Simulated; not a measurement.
## Single-point calculation of ZrBrN

ZrBrN (Pmmn, 6 atoms in the cell), computed with DFT, PBE, plane waves, PAW, no spin polarisation.

The structure derives from an entry of the Crystallography Open Database. The geometry comes from this level: r2scan-rvv10 (a point of a series of volumes). It belongs to a series of runs on one base structure; here: volume +8%. Figures and captions count atoms from 1; the log counts them from 0 in places.

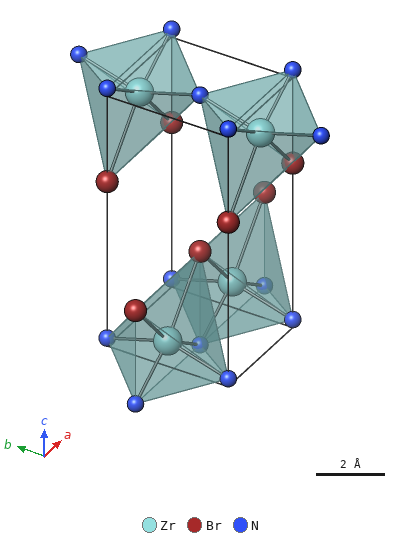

The structure (polyhedral view of the cell of the calculation, seen at an oblique angle; polyhedra are completed across the faces of the cell). An atom can appear more than once, as a periodic image.

**The input**
```yaml
crystal:
  lattice:
    - [3.7054443638, 0.0, 0.0]
    - [0.0, 4.2100460379, 0.0]
    - [0.0, 0.0, 8.9245246932]
  atoms:
    - { symbol: Zr, position: [0.0, 0.5, 0.1017170901] }
    - { symbol: Zr, position: [0.5, 0.0, 0.8982829099] }
    - { symbol: Br, position: [0.5, 0.5, 0.3414738106] }
    - { symbol: Br, position: [0.0, 0.0, 0.6585261894] }
    - { symbol: "N", position: [0.5, 0.5, 0.9680176988] }
    - { symbol: "N", position: [0.0, 0.0, 0.0319823012] }
kpoints:
  mp_grid: { grid: [4, 2, 2] }
hamiltonian:
  xc: pbe
scf:
  occupations: { method: fermi_dirac, width: 0.02 }
  n_extra_bands: 5
output:
  forces: true
  stress: true
  eigenvalues: true
basis:
  ecutwfc: 260
```

Machine: 2 threads of Arm Neoverse V1, 24 GiB of memory available, shared host.

Run as:
```bash
dft run input.yaml --threads 2 --pin off --max-ram 3686MiB --backend cpu --events-out ev --progress --plain --runs-dir out
```

**Output**
```
Warning: basis.ecutwfc = 260 eV is below the records' recommended 420 eV, and the density's cutoff is lower with it unless basis.ecutrho_ratio is high enough to keep the records' density cutoff: compare with a run at a higher cutoff
scf.n_extra_bands = 5 over 24 filled bands (N_el = 48.0): the run solves 29 bands
Engine: dft, aarch64-unknown-linux-gnu
Pseudopotentials: kind: paw
Pseudopotential: Zr, paw, valence charge 12, recommended cutoff 420 eV (normal), Zr.paw
Pseudopotential: Br, paw, valence charge 7, recommended cutoff 420 eV (normal), Br.paw
Pseudopotential: N, paw, valence charge 5, recommended cutoff 420 eV (normal), N.paw
Functional definition: PBE
  parameter kappa = 0.804
  parameter beta = 0.06672455060314922
  exchange = pbe_x(kappa = kappa, mu = beta*pi^2/3)
  correlation = pbe_c(beta = beta)
Crystal: 6 atoms, lattice volume = 139.223 Å³
Basis set: ecut = 260 eV, 1329 PW (Γ), exchange–correlation on 40×48×96 points (8 copies of the dense FFT grid, shifted against one another)
Bands: 29, of which v1, the nominal top of the filled ones, is band 24 counted from 1 (23 counted from 0)
Symmetry: 8 space group operations
Space group: Pmmn (ITA 59), of the structure as read, at distance tolerance 5.2e-5 Å
k-points: 12 of 16
Non-local potential: Zr, projectors of the file, l = 0: 3, l = 1: 2, l = 2: 2, l = 3: 2
Non-local potential: Br, projectors of the file, l = 0: 2, l = 1: 2, l = 2: 2
Non-local potential: N, projectors of the file, l = 0: 2, l = 1: 2, l = 2: 1
PAW form: soft (Blöchl's): semilocal exchange-correlation on the pseudo side does not see the compensation charge
PAW one-centre angular grid: Zr, 590 points (default); XC on 64 Gauss nodes
PAW one-centre angular grid: Br, 110 points (default); XC on 64 Gauss nodes
PAW one-centre angular grid: N, 110 points (default); XC on 64 Gauss nodes
Initial density: superposition of atomic densities (neutral atoms: chi_scale 0, normalization atom), corrected by the library's trained network
Initial wavefunctions: pseudopotential atomic-orbital guess
Functional: x = pbe(κ = 0.804, μ = 0.2195149727645171), c = pbe(β = 0.06672455060314922)
SCF iter   1: F=—  HF=-14709.830668 eV  |F-HF|=—  |Δ(HF+E_count)|=         —  Δρ=1.79e-2  dr2=3.07e-1  ethr=1.77e-3  ⟨swp⟩=6.8  Hψ=1643  notcnv=0
preconditioner: auto → Resta (q_TF=auto, 2.285 Å⁻¹)  ε∞=5.6  [insulator: Δε(μ)=1.595 eV  Ē_g=8.307 eV  σ=0.020 eV  W_gap=1.00  n_scr=30 (ndim 8)  ℏωp=17.8 eV  f_vac=0.083  D(μ)=0.00/eV (n_scr^D=0)  ε∞_Penn≈5.6]
SCF iter   2: F=—  HF=-14709.792401 eV  |F-HF|=—  |Δ(HF+E_count)|=   3.83e-2  Δρ=6.97e-3  dr2=4.75e-2  ethr=6.40e-4  ⟨swp⟩=2.0  Hψ=658  notcnv=0  defer=12
SCF iter   3: F=—  HF=-14709.790875 eV  |F-HF|=—  |Δ(HF+E_count)|=   1.53e-3  Δρ=3.69e-3  dr2=3.99e-3  ethr=9.89e-5  ⟨swp⟩=2.0  Hψ=547  notcnv=0  defer=12
SCF iter   4: F=—  HF=-14709.795420 eV  |F-HF|=—  |Δ(HF+E_count)|=   4.54e-3  Δρ=3.74e-4  dr2=1.07e-4  ethr=8.31e-6  ⟨swp⟩=2.8  Hψ=664  notcnv=0  defer=12
SCF iter   5: F=—  HF=-14709.795501 eV  |F-HF|=—  |Δ(HF+E_count)|=   8.08e-5  Δρ=6.55e-5  dr2=9.70e-6  ethr=2.22e-7  ⟨swp⟩=2.3  Hψ=562  notcnv=0  defer=12
SCF iter   6: F=—  HF=-14709.795288 eV  |F-HF|=—  |Δ(HF+E_count)|=   2.13e-4  Δρ=2.14e-5  dr2=1.10e-6  ethr=2.02e-8  ⟨swp⟩=2.0  Hψ=523  notcnv=0  defer=12
SCF iter   7: F=-14709.795289 eV  HF=-14709.795289 eV  |F-HF|=1.77e-8  |Δ(HF+E_count)|=   1.28e-6  Δρ=5.23e-6  dr2=5.84e-8  ethr=2.08e-10  ⟨swp⟩=8.8  Hψ=1816  notcnv=0
SCF 1 converged in 7 iterations: F = -14709.795289 eV  dr2 = 5.84e-8
  greatest PAW one-centre occupation: 1.004 electrons in one spin orbital (limit 2), on the Zr atom at site 1 (counted from 0), in its partial waves of l = 0
```

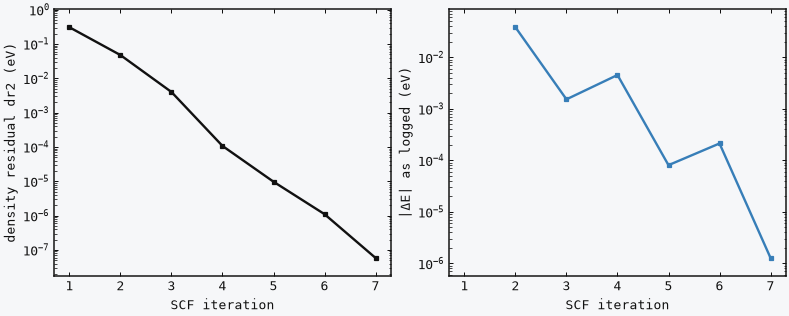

Convergence of the self-consistent field: density residual dr2 and size of the energy change against the SCF iteration. The residual falls at every step.

```
SCF converged after 7 iterations
Free energy (F): -14709.795289 eV
Harris-Foulkes:  -14709.795289 eV  (|F-HF|=1.77e-8)
Internal energy: -14709.795289 eV  (E = F + TS)
E sigma→0 (E₀):  -14709.795289 eV
Fermi energy:    6.356595 eV
--- Per-component energies (eV) ---
  E_band       = -409.428822
  E_kinetic    = 1189.576516
  E_local      = -4459.876966  (includes V_loc(G=0)·N_el)
  E_nonlocal   = 379.541846
  E_hartree    = 1720.222624
  E_xc         = -973.433093
  E_vxc        = -742.845024  (∫ρ·V_xc dr)
  E_paw        = -10650.849672  (= ΣΔE_a)
  E_vpaw       = -216.258705  (= ΣTr[D̂ρ^β])
  E_aug_tail   = 0.002755  (compensation charges beyond the density's cutoff)
  E_ewald      = -1914.979299
  E_smearing   = -0.000000  (= −TS)
  E_closure    = -0.000000  (closes the sum)
  Σ components = -14709.795289   (vs F -14709.795289, Δ=0.00e0)
--- Forces (eV/Å), atoms counted from 1 ---
  atom   1  Zr     0.00000000     0.00000000    -0.81941364
  atom   2  Zr     0.00000000     0.00000000     0.81941364
  atom   3  Br     0.00000000     0.00000000    -0.52821467
  atom   4  Br     0.00000000     0.00000000     0.52821467
  atom   5  N      0.00000000     0.00000000     0.10268374
  atom   6  N      0.00000000     0.00000000    -0.10268374
  max |Σ_I F_I| component: 1.11e-16 eV/Å
--- Stress (GPa, compression-positive) ---
       -6.126242       0.000000       0.000000
        0.000000      -5.899693       0.000000
        0.000000       0.000000      -4.452446
  P = ⅓ Tr σ = -5.4928 GPa (-54.928 kbar)
--- Band table (eV; the first three rows and the last of 12) ---
  k-point 0: bands = ["-43.1498", "-43.0839", "-21.3286", "-21.2361", "-21.1486", "-21.0868", "-20.9581", "-20.9538", "-8.5341", "-8.2051", "-7.7354", "-7.3295", "1.5348", "2.1168", "2.1546", "2.1724", "3.4915", "3.5207", "4.0940", "4.1976", "4.3142", "4.3783", "5.0959", "5.4514", "7.2713", "8.5413", "8.7470", "9.5086", "9.6303"]
  k-point 1: bands = ["-43.1498", "-43.0841", "-21.3286", "-21.2357", "-21.1490", "-21.0894", "-20.9575", "-20.9519", "-8.4018", "-8.3890", "-7.6765", "-7.3359", "1.3923", "2.1187", "2.1779", "2.4540", "3.4537", "3.4610", "3.9783", "3.9939", "4.4561", "4.5832", "4.9549", "5.4179", "7.2731", "8.5546", "8.6928", "9.5063", "9.5405"]
  k-point 2: bands = ["-43.1144", "-43.1144", "-21.3869", "-21.3869", "-21.0477", "-21.0477", "-20.9995", "-20.9995", "-8.2514", "-8.2514", "-6.9956", "-6.9956", "2.0472", "2.0472", "2.3328", "2.3328", "2.4591", "2.4591", "3.5637", "3.5637", "3.9086", "3.9086", "4.5583", "4.5583", "8.2277", "8.2277", "9.2614", "9.2614", "9.3246"]
  k-point 11: bands = ["-43.1054", "-43.1054", "-21.4356", "-21.4356", "-21.1664", "-21.1664", "-20.9882", "-20.9882", "-7.9919", "-7.9919", "-6.7529", "-6.7529", "1.2112", "1.2112", "2.4616", "2.4616", "3.2011", "3.2011", "3.3413", "3.3413", "4.1307", "4.1307", "4.1368", "4.1368", "8.5076", "8.5076", "8.5175", "8.5175", "9.9499"]
```

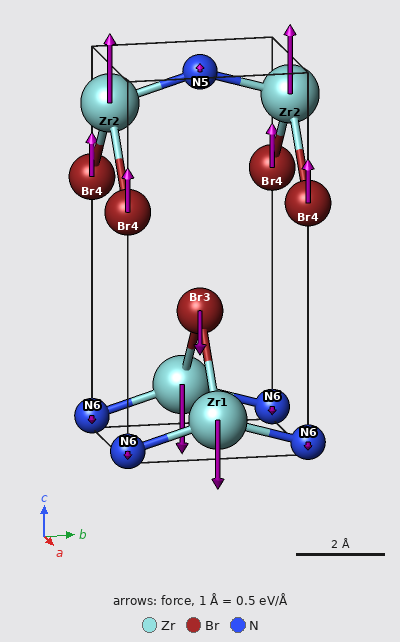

Forces on the atoms as pink arrows (ball-and-stick view of the cell of the calculation, seen slightly off an axis; atoms are numbered from 1 in the order of the input). The largest act on Zr1, Zr2 (0.82 eV/Å); Br3, Br4 (0.53 eV/Å). 

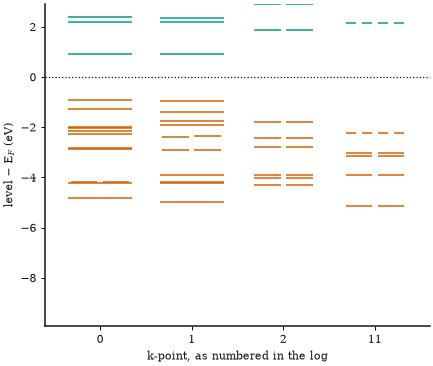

Kohn–Sham levels near the Fermi level (dotted) at the few k-points that the log prints; levels within 0.02 eV of each other stand side by side. Among these points the highest filled and lowest empty levels are 1.82 eV apart, which is the gap on the mesh.

**Key numbers**

- outcome: converged
- space group (tolerance 0.01 Å): Pmmn (59)
- electrons treated: 48
- free energy: −14709.7953 eV
- Fermi energy: 6.357 eV
- gap on the k-point mesh: 1.82 eV
- pressure: −5.49 GPa
- largest force (length of the vector): 0.819 eV/Å
- wall time: 1 s (CPU time 1.9 s)
- peak memory: 0.3 GiB

The program warns: the cutoff is below the recommended one. So coarse a mesh can miss the band edges, so the true gap of this method can be much smaller, or zero. The k-point mesh is coarse for a cell of this size, so the results may not be converged.
